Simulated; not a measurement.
# Magnetic order in a calculation of LiFePO₄

LiFePO₄ (space group Pnma, No. 62). Collinear spins, PBEsol+U. Red arrows stand for moments up, blue ones for moments down; the arrows' direction in space is only a way to draw them. Other atoms are drawn small. Thin lines mark a cell that repeats in the calculation.

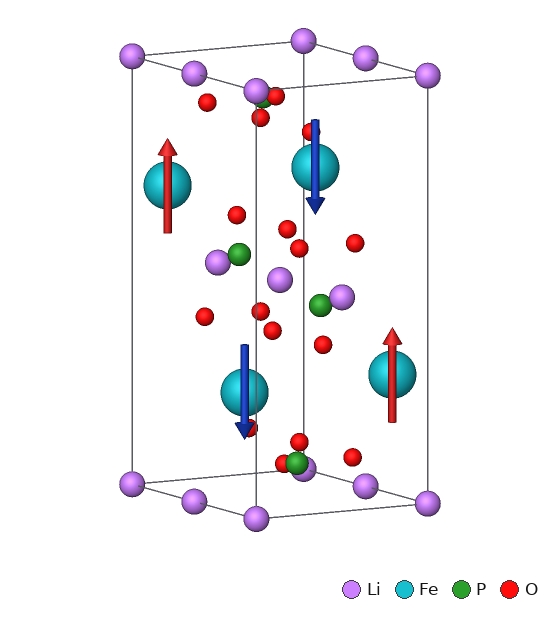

The Fe atoms carry 3.42 μB each, as the program attributes them to the atoms. Counted once each, as many moments point up as down, so the order is antiferromagnetic. Seen from any one Fe atom, all four Fe at 3.87 Å are antiparallel; both Fe at 4.69 Å are parallel; both Fe at 5.41 Å are parallel. One run doesn't tell whether another order has a lower energy.

Run time: 8.6 s on 1 × NVIDIA GB200 with 32 threads of Arm Neoverse V2, shared host (SCF, PBEsol+U, spin-polarised, LiFePO4, 28 atoms, k-mesh 4×6×8, cutoff 420 eV).
